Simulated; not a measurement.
# Preparing KIO3 (R3m) as a host crystal, part 3 of 3

Aim: the runs on the perfect crystal KIO3 (R3m) that a defect calculation needs first.

Plane-wave PAW DFT, PBEsol; relaxation of the host's cell and atoms (the session's first sound run).

So far. Step 3 (Dielectric tensors of the host): The principal values of the electronic dielectric tensor are 3.66, 4.30 and 4.30. The principal values of the static dielectric tensor are 8.86, 11.57 and 11.57.

## (5) Defect free supercell relaxed from displaced atoms

This step: plane-wave PAW DFT, PBEsol; relaxation of the defect-free supercell from random displacements, a test of the host's stability.

pristine.rattled/input.yaml reads:

```yaml
crystal:
  lattice:
    - [-3.0839976954, 5.3416406491, 7.836249998]
    - [6.1679953908, -4.98e-08, 7.836249964]
    - [6.1679953908, 10.6832813978, 6.79e-08]
  atoms:
    - { symbol: K, position: [0.0025710554, 0.0025710554, 0.4987144723] }
    - { symbol: K, position: [0.0025710554, 0.3359043887, 0.165381139] }
    - { symbol: K, position: [0.0025710554, 0.6692377221, 0.3320478057] }
    - { symbol: K, position: [0.5025710554, 0.1692377221, 0.0820478056] }
    - { symbol: K, position: [0.5025710554, 0.5025710554, 0.2487144723] }
    - { symbol: K, position: [0.5025710554, 0.8359043887, 0.415381139] }
    - { symbol: I, position: [0.2543838715, 0.2543838715, 0.3728080642] }
    - { symbol: I, position: [0.2543838715, 0.5877172048, 0.0394747309] }
    - { symbol: I, position: [0.2543838715, 0.9210505382, 0.2061413976] }
    - { symbol: I, position: [0.7543838715, 0.0877172048, 0.2894747309] }
    - { symbol: I, position: [0.7543838715, 0.4210505382, 0.4561413976] }
    - { symbol: I, position: [0.7543838715, 0.7543838715, 0.1228080642] }
    - { symbol: O, position: [0.2741259818, 0.1229388369, 0.014124154] }
    - { symbol: O, position: [0.2741259818, 0.4562721702, 0.1807908206] }
    - { symbol: O, position: [0.2741259818, 0.7896055035, 0.3474574873] }
    - { symbol: O, position: [0.7741259818, 0.2896055035, 0.0974574873] }
    - { symbol: O, position: [0.7741259818, 0.6229388369, 0.264124154] }
    - { symbol: O, position: [0.7741259818, 0.9562721702, 0.4307908206] }
    - { symbol: O, position: [0.2741259818, 0.1229388369, 0.2873434367] }
    - { symbol: O, position: [0.2741259818, 0.4562721702, 0.4540101034] }
    - { symbol: O, position: [0.2741259818, 0.7896055035, 0.12067677] }
    - { symbol: O, position: [0.7741259818, 0.2896055035, 0.37067677] }
    - { symbol: O, position: [0.7741259818, 0.6229388369, 0.0373434367] }
    - { symbol: O, position: [0.7741259818, 0.9562721702, 0.2040101034] }
    - { symbol: O, position: [0.0473452645, 0.0163862209, 0.2340671286] }
    - { symbol: O, position: [0.0473452645, 0.3497195543, 0.4007337954] }
    - { symbol: O, position: [0.0473452645, 0.6830528876, 0.067400462] }
    - { symbol: O, position: [0.5473452645, 0.1830528876, 0.317400462] }
    - { symbol: O, position: [0.5473452645, 0.5163862209, 0.4840671286] }
    - { symbol: O, position: [0.5473452645, 0.8497195543, 0.1507337954] }
    - { symbol: K, position: [0.0025710554, 0.0025710554, 0.9987144723] }
    - { symbol: K, position: [0.0025710554, 0.3359043887, 0.6653811389] }
    - { symbol: K, position: [0.0025710554, 0.6692377221, 0.8320478056] }
    - { symbol: K, position: [0.5025710554, 0.1692377221, 0.5820478056] }
    - { symbol: K, position: [0.5025710554, 0.5025710554, 0.7487144723] }
    - { symbol: K, position: [0.5025710554, 0.8359043887, 0.915381139] }
    - { symbol: I, position: [0.2543838715, 0.2543838715, 0.8728080642] }
    - { symbol: I, position: [0.2543838715, 0.5877172048, 0.5394747309] }
    - { symbol: I, position: [0.2543838715, 0.9210505382, 0.7061413976] }
    - { symbol: I, position: [0.7543838715, 0.0877172048, 0.7894747309] }
    - { symbol: I, position: [0.7543838715, 0.4210505382, 0.9561413976] }
    - { symbol: I, position: [0.7543838715, 0.7543838715, 0.6228080642] }
    - { symbol: O, position: [0.2741259818, 0.1229388369, 0.514124154] }
    - { symbol: O, position: [0.2741259818, 0.4562721702, 0.6807908206] }
    - { symbol: O, position: [0.2741259818, 0.7896055035, 0.8474574873] }
    - { symbol: O, position: [0.7741259818, 0.2896055035, 0.5974574873] }
    - { symbol: O, position: [0.7741259818, 0.6229388369, 0.764124154] }
    - { symbol: O, position: [0.7741259818, 0.9562721702, 0.9307908206] }
    - { symbol: O, position: [0.2741259818, 0.1229388369, 0.7873434367] }
    - { symbol: O, position: [0.2741259818, 0.4562721702, 0.9540101034] }
    - { symbol: O, position: [0.2741259818, 0.7896055035, 0.62067677] }
    - { symbol: O, position: [0.7741259818, 0.2896055035, 0.87067677] }
    - { symbol: O, position: [0.7741259818, 0.6229388369, 0.5373434367] }
    - { symbol: O, position: [0.7741259818, 0.9562721702, 0.7040101034] }
    - { symbol: O, position: [0.0473452645, 0.0163862209, 0.7340671286] }
    - { symbol: O, position: [0.0473452645, 0.3497195543, 0.9007337954] }
    - { symbol: O, position: [0.0473452645, 0.6830528876, 0.567400462] }
    - { symbol: O, position: [0.5473452645, 0.1830528876, 0.817400462] }
    - { symbol: O, position: [0.5473452645, 0.5163862209, 0.9840671286] }
    - { symbol: O, position: [0.5473452645, 0.8497195543, 0.6507337954] }
basis:
  ecutwfc: 420
  xc_grid: 2
hamiltonian:
  xc: pbesol
kpoints:
  mp_grid: { grid: [1, 1, 1], shift: [0.25, 0.25, 0.25] }
scf:
  occupations: { method: fermi_dirac, width: 0.01 }
  max_iter: 80
output:
  forces: true
relax:
  f_tol: 0.01
  max_steps: 120
  random_displacement: { amplitude: 0.08, seed: 529 }
checkpoint:
  write: "../pristine.rattled.run"
  compress: false
  write_wavefunctions: false
  write_every: 100000
```

Run with:

```
> dft run input.yaml --threads 4 --pin off --max-ram 14131MiB --backend cpu --events-out ev --progress --plain --runs-dir out
```

Numbers of over 12 decimals in the logs are rounded to 6 here.

Output:

```text
[...]
Crystal: 60 atoms, lattice volume = 1032.730 Å³
Basis set: ecut = 420 eV, 20191 PW (Γ), exchange–correlation on 144×144×180 points (8 copies of the dense FFT grid, shifted against one another)
Bands: 324, of which v1, the nominal top of the filled ones, is band 264 counted from 1 (263 counted from 0)
Symmetry: 1 space group operations
k-points: 1
[...]
SCF iter   1: F=—  HF=-127535.793767 eV  |F-HF|=—  |Δ(HF+E_count)|=         —  Δρ=1.28e-2  dr2=1.40e0  ethr=1.77e-3  ⟨swp⟩=6.0  Hψ=1532  notcnv=0  defer=31
[...]
SCF iter   9: F=-127535.443144 eV  HF=-127535.443144 eV  |F-HF|=8.62e-8  |Δ(HF+E_count)|=   1.15e-7  Δρ=6.80e-6  dr2=5.25e-7  ethr=4.73e-10  ⟨swp⟩=3.0  Hψ=1041  notcnv=0
SCF 1 converged in 9 iterations: F = -127535.443144 eV  dr2 = 5.25e-7
[...]
relax step   1: F+E_penalty+E_count = -127535.44314436 eV  Δ(F+E_penalty+E_count) = +0.000e0 eV  max|allowed force component| = 4.602e0 eV/Å  Δτ_max = 0.0000 Å  (9 SCF iters, dr2 threshold 2.50e-6 eV, accepted)
[...]
relax step   2: F+E_penalty+E_count = -127537.04763060 eV  Δ(F+E_penalty+E_count) = -1.604e0 eV  max|allowed force component| = 1.422e0 eV/Å  Δτ_max = 0.1961 Å  (8 SCF iters, dr2 threshold 1.00e-4 eV, accepted)
relax step   3: F+E_penalty+E_count = -127537.71437590 eV  Δ(F+E_penalty+E_count) = -6.667e-1 eV  max|allowed force component| = 1.902e-1 eV/Å  Δτ_max = 0.2000 Å  (8 SCF iters, dr2 threshold 1.00e-4 eV, accepted)
relax step   4: F+E_penalty+E_count = -127537.81544251 eV  Δ(F+E_penalty+E_count) = -1.011e-1 eV  max|allowed force component| = 7.817e-2 eV/Å  Δτ_max = 0.1517 Å  (9 SCF iters, dr2 threshold 2.26e-6 eV, accepted)
relax step   5: F+E_penalty+E_count = -127537.81978553 eV  Δ(F+E_penalty+E_count) = -4.343e-3 eV  max|allowed force component| = 5.309e-2 eV/Å  Δτ_max = 0.0258 Å  (8 SCF iters, dr2 threshold 3.82e-7 eV, accepted)
relax step   6: F+E_penalty+E_count = -127537.81119689 eV  Δ(F+E_penalty+E_count) = +8.589e-3 eV  max|allowed force component| = 2.992e-1 eV/Å  Δτ_max = 0.0203 Å  (8 SCF iters, dr2 threshold 4.76e-7 eV, rejected (line search))
relax step   7: F+E_penalty+E_count = -127537.82093485 eV  Δ(F+E_penalty+E_count) = -1.149e-3 eV  max|allowed force component| = 2.135e-2 eV/Å  Δτ_max = 0.0102 Å  (8 SCF iters, accepted)
relax step   8: F+E_penalty+E_count = -127537.81776353 eV  Δ(F+E_penalty+E_count) = +3.171e-3 eV  max|allowed force component| = 9.193e-2 eV/Å  Δτ_max = 0.0229 Å  (8 SCF iters, rejected (line search))
relax step   9: F+E_penalty+E_count = -127537.82142926 eV  Δ(F+E_penalty+E_count) = -4.944e-4 eV  max|allowed force component| = 1.108e-2 eV/Å  Δτ_max = 0.0114 Å  (7 SCF iters, accepted)
SCF iter   1: F=—  HF=-127537.822538 eV  |F-HF|=—  |Δ(HF+E_count)|=         —  Δρ=5.38e-4  dr2=1.26e-3  ethr=2.77e-6  ⟨swp⟩=3.0  Hψ=581  notcnv=0  defer=56
[...]
SCF iter   7: F=-127537.821524 eV  HF=-127537.821524 eV  |F-HF|=5.76e-9  |Δ(HF+E_count)|=   2.53e-8  Δρ=1.53e-6  dr2=2.28e-8  ethr=1.89e-11  ⟨swp⟩=3.0  Hψ=1151  notcnv=0
SCF 10 converged in 7 iterations: F = -127537.821524 eV  dr2 = 2.28e-8
relax step  10: F+E_penalty+E_count = -127537.82152405 eV  Δ(F+E_penalty+E_count) = -9.479e-5 eV  max|allowed force component| = 9.247e-3 eV/Å  Δτ_max = 0.0083 Å  (7 SCF iters, accepted)
SCF converged after 7 iterations
Free energy (F): -127537.821524 eV
[...]
Internal energy: -127537.821524 eV  (E = F + TS)
E sigma→0 (E₀):  -127537.821524 eV
Fermi energy:    6.811737 eV
[...]
--- Forces (eV/Å), atoms counted from 1 ---
  atom   1  K      0.00048592    -0.00157143     0.00093374
  atom   2  K     -0.00002968     0.00081587    -0.00090290
  atom   3  K      0.00161457     0.00089386    -0.00010908
  atom   4  K      0.00044754     0.00199443    -0.00032646
  atom   5  K      0.00169788     0.00050073     0.00011958
  atom   6  K      0.00079542     0.00031926     0.00153903
  atom   7  I      0.00556795    -0.00899477    -0.00283081
  atom   8  I      0.00170870    -0.00924652     0.00153074
  atom   9  I      0.00589172    -0.00504206    -0.00686041
  atom  10  I      0.00195330    -0.00183094    -0.00327727
  atom  11  I      0.00282330    -0.00667360    -0.00098009
  atom  12  I      0.00272660    -0.00413303    -0.00028482
  atom  13  O      0.00021235     0.00190310    -0.00231162
  atom  14  O     -0.00002259     0.00546892    -0.00253694
  atom  15  O      0.00006462     0.00023472     0.00214558
  atom  16  O      0.00080551    -0.00093494     0.00109889
  atom  17  O     -0.00150732     0.00141863    -0.00013749
  atom  18  O     -0.00053100     0.00153790     0.00108896
  atom  19  O     -0.00230644     0.00018283    -0.00111559
  atom  20  O     -0.00249234     0.00027093    -0.00175049
  atom  21  O      0.00086971     0.00221204     0.00000970
  atom  22  O      0.00156384     0.00145283    -0.00025398
  atom  23  O      0.00197827    -0.00044414    -0.00048083
  atom  24  O      0.00001863    -0.00013710     0.00057136
  atom  25  O     -0.00484140     0.00227244     0.00326075
  atom  26  O     -0.00497594     0.00641435     0.00379988
  atom  27  O     -0.00600199     0.00091155     0.00280257
  atom  28  O     -0.00464306     0.00249713     0.00159571
  atom  29  O     -0.00436467     0.00256579     0.00195942
  atom  30  O     -0.00212670     0.00325378     0.00067067
  atom  31  K      0.00087521     0.00133890     0.00101465
  atom  32  K      0.00010892    -0.00126322     0.00129195
  atom  33  K      0.00027320    -0.00020453    -0.00121039
  atom  34  K      0.00036047     0.00005593     0.00031340
  atom  35  K     -0.00067200     0.00085313     0.00110301
  atom  36  K     -0.00015914     0.00089536    -0.00047799
  atom  37  I     -0.00689047    -0.00866591     0.00419787
  atom  38  I      0.00088750    -0.00790654    -0.00255796
  atom  39  I     -0.00121861    -0.00612467     0.00661541
  atom  40  I      0.00310658    -0.00276366     0.00664183
[...]
atom  49  O      0.00314834     0.00441432    -0.00071669
  atom  50  O      0.00328307     0.00305487     0.00001804
  atom  51  O      0.00020905     0.00173339    -0.00072075
  atom  52  O     -0.00180231    -0.00007944    -0.00095528
  atom  53  O     -0.00019543     0.00198653     0.00029374
  atom  54  O     -0.00105407     0.00031432    -0.00158080
  atom  55  O     -0.00116980     0.00379248    -0.00138501
  atom  56  O      0.00266997     0.00064325    -0.00184025
  atom  57  O     -0.00373626     0.00495165     0.00319051
  atom  58  O      0.00113992     0.00061122    -0.00275878
  atom  59  O     -0.00653096     0.00586017     0.00393042
  atom  60  O      0.00105234     0.00147986     0.00022844
  max |Σ_I F_I| component: 3.25e-5 eV/Å
--- Relaxed structure (10 steps of the walk, 8 accepted, 0 SCFs on fresh bases) ---
  F+E_penalty+E_count = -127537.82152405 eV   max|allowed force component| = 9.247e-3 eV/Å
  atoms:
    - { symbol: K, position: [0.001585, 0.004045, 0.498269] }
    - { symbol: K, position: [0.001711, 0.337227, 0.164765] }
    - { symbol: K, position: [0.001807, 0.670451, 0.331420] }
    - { symbol: K, position: [0.501994, 0.170469, 0.081278] }
    - { symbol: K, position: [0.501877, 0.503910, 0.248150] }
    - { symbol: K, position: [0.501941, 0.836880, 0.414948] }
    - { symbol: I, position: [0.253850, 0.255283, 0.372354] }
    - { symbol: I, position: [0.253497, 0.588866, 0.039324] }
    - { symbol: I, position: [0.253740, 0.922019, 0.205860] }
    - { symbol: I, position: [0.753321, 0.089022, 0.289274] }
    - { symbol: I, position: [0.753602, 0.422107, 0.455899] }
    - { symbol: I, position: [0.753714, 0.755288, 0.122464] }
    - { symbol: O, position: [0.274445, 0.124197, 0.014540] }
    - { symbol: O, position: [0.275398, 0.456863, 0.180876] }
    - { symbol: O, position: [0.275079, 0.790537, 0.347733] }
    - { symbol: O, position: [0.774296, 0.290718, 0.097765] }
    - { symbol: O, position: [0.773544, 0.624828, 0.264894] }
    - { symbol: O, position: [0.774132, 0.957595, 0.431221] }
    - { symbol: O, position: [0.274134, 0.122713, 0.287742] }
    - { symbol: O, position: [0.272259, 0.457114, 0.454506] }
    - { symbol: O, position: [0.272747, 0.789961, 0.121277] }
    - { symbol: O, position: [0.772707, 0.290201, 0.371139] }
    - { symbol: O, position: [0.774583, 0.622118, 0.038158] }
    - { symbol: O, position: [0.771859, 0.957148, 0.204721] }
    - { symbol: O, position: [0.046553, 0.016370, 0.234941] }
    - { symbol: O, position: [0.046607, 0.349298, 0.400558] }
    - { symbol: O, position: [0.046337, 0.683272, 0.069151] }
    - { symbol: O, position: [0.546246, 0.184057, 0.318238] }
    - { symbol: O, position: [0.546431, 0.516486, 0.484982] }
    - { symbol: O, position: [0.546539, 0.849491, 0.149995] }
    - { symbol: K, position: [0.001632, 0.003798, 0.998383] }
    - { symbol: K, position: [0.001796, 0.337199, 0.664885] }
    - { symbol: K, position: [0.002286, 0.670169, 0.831503] }
    - { symbol: K, position: [0.501948, 0.170278, 0.581408] }
    - { symbol: K, position: [0.501448, 0.504006, 0.748163] }
    - { symbol: K, position: [0.501546, 0.837463, 0.914761] }
    - { symbol: I, position: [0.253712, 0.255297, 0.872478] }
    - { symbol: I, position: [0.253432, 0.588953, 0.539186] }
    - { symbol: I, position: [0.253409, 0.922253, 0.705868] }
    - { symbol: I, position: [0.753667, 0.088708, 0.789251] }
    - { symbol: I, position: [0.753626, 0.422095, 0.955760] }
    - { symbol: I, position: [0.753812, 0.755226, 0.622657] }
    - { symbol: O, position: [0.274630, 0.124118, 0.514398] }
    - { symbol: O, position: [0.274216, 0.457423, 0.681106] }
    - { symbol: O, position: [0.273520, 0.791404, 0.848103] }
    - { symbol: O, position: [0.774785, 0.290563, 0.597732] }
    - { symbol: O, position: [0.775196, 0.623948, 0.764622] }
    - { symbol: O, position: [0.775321, 0.956981, 0.930997] }
    - { symbol: O, position: [0.274010, 0.122824, 0.787744] }
    - { symbol: O, position: [0.271825, 0.457438, 0.954423] }
    - { symbol: O, position: [0.272753, 0.789803, 0.621511] }
    - { symbol: O, position: [0.772748, 0.290002, 0.871184] }
    - { symbol: O, position: [0.773730, 0.622748, 0.538087] }
    - { symbol: O, position: [0.772320, 0.956912, 0.704592] }
    - { symbol: O, position: [0.046340, 0.017286, 0.734009] }
    - { symbol: O, position: [0.046542, 0.349159, 0.900836] }
    - { symbol: O, position: [0.046318, 0.683878, 0.567883] }
    - { symbol: O, position: [0.546534, 0.183230, 0.818557] }
    - { symbol: O, position: [0.546478, 0.516958, 0.984255] }
    - { symbol: O, position: [0.546578, 0.848879, 0.651494] }
```

Wall time 2.6 min (4 threads of Arm Neoverse V1, shared host); peak memory 2 GiB.

Step by step:

```csv
step,energy less that of the first step (eV),largest force component (eV/Å)
1,0.0000,4.6021
2,-1.6045,1.4224
3,-2.2712,0.1902
4,-2.3723,0.0782
5,-2.3766,0.0531
6,-2.3681,0.2992
7,-2.3778,0.0213
8,-2.3746,0.0919
9,-2.3783,0.0111
10,-2.3784,0.0092
```

Relaxation steps 6, 8 were tried and not accepted.

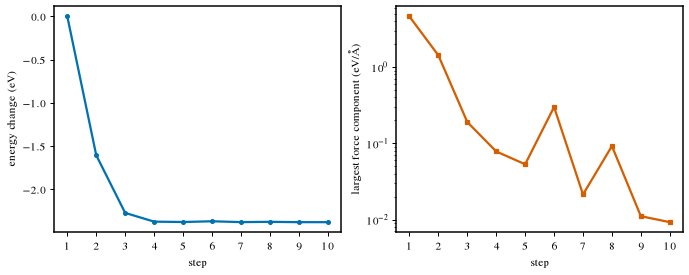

Energy and largest force along the relaxation.

The atoms that moved most (Å, from the sites as typed, ahead of the random displacement, the mean shift of all atoms taken out):

```csv
atom,dx,dy,dz,length
O47,-0.002,0.013,0.015,0.020
O27,0.008,0.015,-0.007,0.019
O48,-0.006,0.011,0.014,0.018
O14,-0.007,0.010,0.013,0.018
O30,-0.011,-0.010,-0.009,0.018
O15,-0.003,0.010,0.014,0.017
O23,-0.009,0.013,-0.004,0.016
O60,-0.006,0.006,-0.014,0.016
```

The relaxation ends 40 meV an atom lower than the displaced start, with a largest force component of 0.0092 eV/Å.

## (6) Outcome

| Quantity | Value |
| --- | --- |
| primitive cell vectors, lengths | 4.416, 4.416, 4.416 Å |
| electronic dielectric constant | principal values (3.66, 4.30, 4.30) |
| static dielectric constant | principal values (8.86, 11.57, 11.57) |
| gap on the k-mesh of the response run (PBEsol) | 2.16 eV |
| supercell relaxed in its symmetry less the displaced and relaxed one | 0.000 eV |

What this shows: Step 5: The energy fell by 2.378 eV from the randomly displaced start; against the sites as typed, O47 ends farthest off, by 0.02 Å, once the mean shift is taken out. The displaced cell ends within 0.01 eV of the symmetric one relaxed in its symmetry, so no lower structure shows in this supercell. The k-mesh can miss the band edges, so this gap is an upper bound at this level. All at zero temperature.

[Logs are printed without paths, hosts, clocks, repeated set-up lines and the standing remarks that a program may print on its own settings, such as how far it seeks lower states.]

[Hosts, paths, dates, database ids (printed as entryN), source tags and the programs' standing remarks are cut or masked in the printed files.]

[Runs of the host that timed out are not shown.]

[For some hosts the program warned that the k-mesh of the response run may be too coarse for force constants and the static dielectric constant; such warnings are not always shown.]

[The program warned that the k-mesh of a response run behind this text may be too coarse: force constants, and the static dielectric constant and all else formed from them, are not shown converged.]
